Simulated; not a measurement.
# Geometry relaxation, with input and output: Al27As27H (part 1 of 5)

- system: Al27As27H (defect cell, 55 atoms in the cell)
- method: DFT PBE, scalar-relativistic, plane waves, PAW, spin-polarised

The structure derives from a Materials Project entry. It belongs to a series of runs on one base structure; here: H interstitial, charge +0, atoms relaxed at the host's cell.

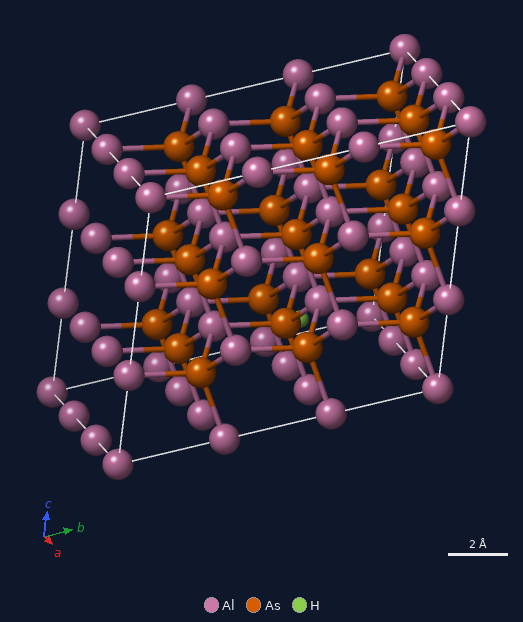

*The input geometry (ball-and-stick view of the cell of the calculation, seen slightly off an axis). An atom can appear more than once, as a periodic image.*

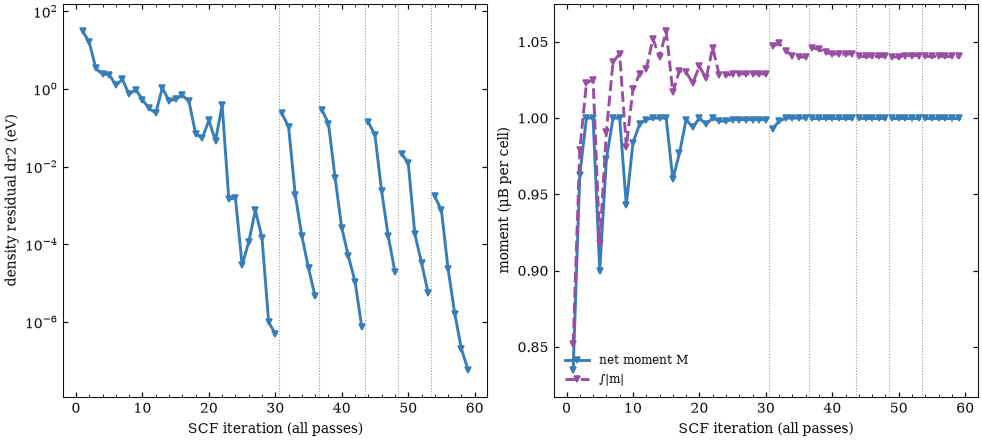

*Convergence of the self-consistent field: density residual dr2 and magnetic moment against the SCF iteration. The dotted lines part the SCF passes of the relaxation: geometry steps, rejected trials and re-solves on a re-selected basis.*

The 6 passes take 5 to 30 iterations each, 59 in all. The net moment goes from 0.8 to 1.0 μB per cell.

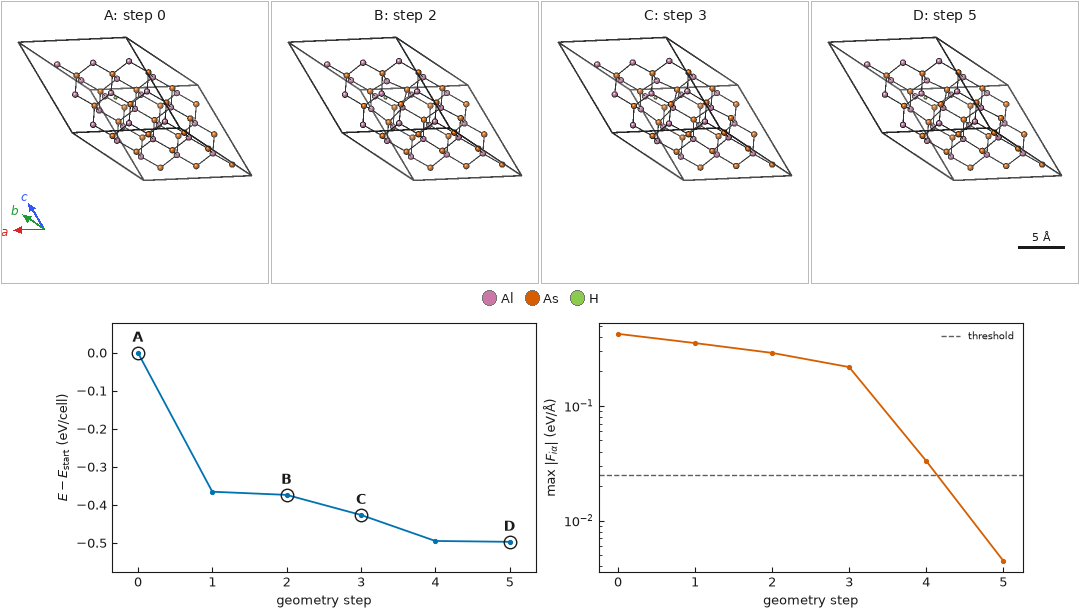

*Frames of the relaxation (ball-and-stick view of the cell of the calculation (origin shifted), seen at an oblique angle) above the curves, on which the letters mark them (the first geometry is step 0 here and step 1 in the log).*

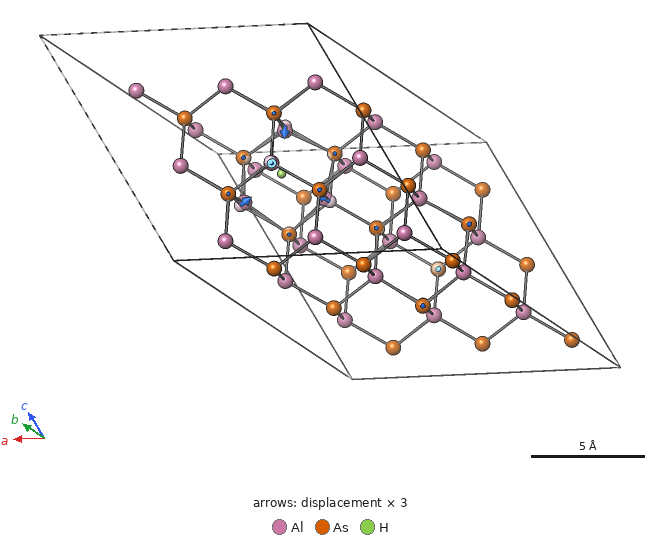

*Start (faint) and end (solid) with the displacements as blue arrows, magnified 3 times (ball-and-stick view of the cell of the calculation (origin shifted), seen at an oblique angle).*

The largest moves, 0.23 Å, are those of Al2, Al7, Al8 and Al17. Largest moves by element: Al 0.23 Å, As 0.08 Å. H stays in place. The cell doesn't change. Among the contacts that change: Al17–As44 2.480 → 2.626 Å, Al17–As29 2.480 → 2.455 Å, Al11–As29 2.480 → 2.461 Å, Al23–As40 2.480 → 2.496 Å. Among the angles that change: Al2–As47–Al8 109.5° → 97.0°, As35–Al8–As53 109.5° → 103.2°, As35–Al8–As47 109.5° → 114.9°. After 5 geometry steps the energy has fallen by 0.497 eV per cell of the calculation. The largest force component goes from 0.43 to 0.0045 eV/Å. (Atoms are counted from 1 in the order of the input.)

The input that produced these results follows, with the program's output.

Input file:
```yaml
crystal:
  lattice:
    - [-8.5918684815, 0.0, 8.5918684815]
    - [-8.5918684815, -8.5918684815, 0.0]
    - [0.0, -8.5918684815, 8.5918684815]
  atoms:
    - { symbol: Al, position: [0.0, 0.0, 0.3333333333] }
    - { symbol: Al, position: [0.0, 0.6666666667, 0.3333333333], spin: 0.091 }
    - { symbol: Al, position: [0.0, 0.3333333333, 0.3333333333] }
    - { symbol: Al, position: [0.0, 0.0, 0.6666666667] }
    - { symbol: Al, position: [0.0, 0.6666666667, 0.6666666667] }
    - { symbol: Al, position: [0.0, 0.3333333333, 0.6666666667] }
    - { symbol: Al, position: [0.0, 1.0, 0.0], spin: 0.091 }
    - { symbol: Al, position: [0.0, 0.6666666667, 0.0], spin: 0.091 }
    - { symbol: Al, position: [0.0, 0.3333333333, 0.0] }
    - { symbol: Al, position: [0.3333333333, 0.0, 0.3333333333] }
    - { symbol: Al, position: [0.3333333333, 0.6666666667, 0.3333333333] }
    - { symbol: Al, position: [0.3333333333, 0.3333333333, 0.3333333333] }
    - { symbol: Al, position: [0.3333333333, 1.0, 0.6666666667] }
    - { symbol: Al, position: [0.3333333333, 0.6666666667, 0.6666666667] }
    - { symbol: Al, position: [0.3333333333, 0.3333333333, 0.6666666667] }
    - { symbol: Al, position: [0.3333333333, 0.0, 0.0] }
    - { symbol: Al, position: [0.3333333333, 0.6666666667, 0.0], spin: 0.091 }
    - { symbol: Al, position: [0.3333333333, 0.3333333333, 0.0] }
    - { symbol: Al, position: [0.6666666667, 1.0, 0.3333333333] }
    - { symbol: Al, position: [0.6666666667, 0.6666666667, 0.3333333333] }
    - { symbol: Al, position: [0.6666666667, 0.3333333333, 0.3333333333] }
    - { symbol: Al, position: [0.6666666667, 0.0, 0.6666666667] }
    - { symbol: Al, position: [0.6666666667, 0.6666666667, 0.6666666667] }
    - { symbol: Al, position: [0.6666666667, 0.3333333333, 0.6666666667] }
    - { symbol: Al, position: [0.6666666667, 0.0, 0.0] }
    - { symbol: Al, position: [0.6666666667, 0.6666666667, 0.0] }
    - { symbol: Al, position: [0.6666666667, 0.3333333333, 0.0] }
    - { symbol: As, position: [0.25, 0.9166666667, 0.25] }
    - { symbol: As, position: [0.25, 0.5833333333, 0.25], spin: 0.091 }
    - { symbol: As, position: [0.25, 0.25, 0.25] }
    - { symbol: As, position: [0.25, 0.9166666667, 0.5833333333] }
    - { symbol: As, position: [0.25, 0.5833333333, 0.5833333333] }
    - { symbol: As, position: [0.25, 0.25, 0.5833333333] }
    - { symbol: As, position: [0.25, 0.9166666667, 0.9166666667], spin: 0.091 }
    - { symbol: As, position: [0.25, 0.5833333333, 0.9166666667], spin: 0.091 }
    - { symbol: As, position: [0.25, 0.25, 0.9166666667] }
    - { symbol: As, position: [0.5833333333, 0.9166666667, 0.25] }
    - { symbol: As, position: [0.5833333333, 0.5833333333, 0.25] }
    - { symbol: As, position: [0.5833333333, 0.25, 0.25] }
    - { symbol: As, position: [0.5833333333, 0.9166666667, 0.5833333333] }
    - { symbol: As, position: [0.5833333333, 0.5833333333, 0.5833333333] }
    - { symbol: As, position: [0.5833333333, 0.25, 0.5833333333] }
    - { symbol: As, position: [0.5833333333, 0.9166666667, 0.9166666667] }
    - { symbol: As, position: [0.5833333333, 0.5833333333, 0.9166666667] }
    - { symbol: As, position: [0.5833333333, 0.25, 0.9166666667] }
    - { symbol: As, position: [0.9166666667, 0.9166666667, 0.25], spin: 0.091 }
    - { symbol: As, position: [0.9166666667, 0.5833333333, 0.25], spin: 0.091 }
    - { symbol: As, position: [0.9166666667, 0.25, 0.25] }
    - { symbol: As, position: [0.9166666667, 0.9166666667, 0.5833333333] }
    - { symbol: As, position: [0.9166666667, 0.5833333333, 0.5833333333] }
    - { symbol: As, position: [0.9166666667, 0.25, 0.5833333333] }
    - { symbol: As, position: [0.9166666667, 0.9166666667, 0.9166666667], spin: 0.091 }
    - { symbol: As, position: [0.9166666667, 0.5833333333, 0.9166666667] }
    - { symbol: As, position: [0.9166666667, 0.25, 0.9166666667] }
    - { symbol: H, position: [0.0833333333, 0.75, 0.0833333333], spin: 0.091 }
  host:
    lattice:
      - [0.0, 2.8639561605, 2.8639561605]
      - [2.8639561605, 0.0, 2.8639561605]
      - [2.8639561605, 2.8639561605, 0.0]
    atoms:
      - { symbol: Al, position: [0.0, 0.0, 0.0] }
      - { symbol: As, position: [0.75, 0.75, 0.75] }
basis:
  ecutwfc: 420
  xc_grid: 2
kpoints:
  mp_grid: { grid: [1, 1, 1], shift: [0.0, 0.0, 0.0] }
hamiltonian:
  xc: pbe
scf:
  occupations: { method: gaussian, width: 0.01 }
output:
  forces: true
  stress: false
  eigenvalues: true
  populations: true
  charged_corrections:
    defect_position: [0.08333333, 0.75, 0.08333333]
    epsilon: [[11.5641, 0.0, 0.0], [0.0, 11.5641, 0.0], [0.0, 0.0, 11.5641]]
magnetization:
  spin_polarized: true
relax:
  adjacent_minimum: "off"
  f_tol: 0.025
  max_steps: 45
```

Launch command:
```bash
dft run input.yaml --threads 4 --pin off --max-ram 10240MiB --backend cpu --events-out ev --progress --plain --runs-dir out
```

The program's output:
```
Engine: dft, x86_64-unknown-linux-gnu
Pseudopotentials: kind: paw
Pseudopotential: Al, paw, valence charge 3, recommended cutoff 420 eV (normal), Al.paw
Pseudopotential: As, paw, valence charge 15, recommended cutoff 420 eV (normal), As.paw
Pseudopotential: H, paw, valence charge 1, recommended cutoff 420 eV (normal), H.paw
Functional definition: PBE
  parameter kappa = 0.804
  parameter beta = 0.06672455060314922
  exchange = pbe_x(kappa = kappa, mu = beta*pi^2/3)
  correlation = pbe_c(beta = beta)
Crystal: 55 atoms, lattice volume = 1268.507 Å³
Basis set: ecut = 420 eV, 24933 PW (Γ), exchange–correlation on 180×180×180 points (8 copies of the dense FFT grid, shifted against one another)
Bands: 300, of which v1, the nominal top of the filled ones, is band 244 counted from 1 (243 counted from 0)
Symmetry: 24 space group operations
Space group: F-43m (ITA 216), of the structure as read, at distance tolerance 1.1e-4 Å
Magnetic group: BNS 216.74 (UNI 1576), of the structure as read, at distance tolerance 1.1e-4 Å
k-points: 1
Non-local potential: Al, projectors of the file, l = 0: 2, l = 1: 2, l = 2: 1
Non-local potential: As, projectors of the file, l = 0: 2, l = 1: 2, l = 2: 3, l = 3: 1
Non-local potential: H, projectors of the file, l = 0: 2, l = 1: 1
PAW form: soft (Blöchl's): semilocal exchange-correlation on the pseudo side does not see the compensation charge
PAW one-centre angular grid: Al, 110 points (default); XC on 64 Gauss nodes
PAW one-centre angular grid: As, 590 points (default); XC on 64 Gauss nodes
PAW one-centre angular grid: H, 110 points (default); XC on 64 Gauss nodes
Starting moments: Σ|m| = 1.001 μB on 11 of 55 sites
Initial wavefunctions: pseudopotential atomic-orbital guess
Functional: x = pbe(κ = 0.804, μ = 0.2195149727645171), c = pbe(β = 0.06672455060314922)
```

A run of the PBE relaxation behind this (55 atoms in its input) took 4.7 min on 4 threads of Arm Neoverse N1, with a peak memory of 2.5 GiB. The machine was shared, and the program was a development build.
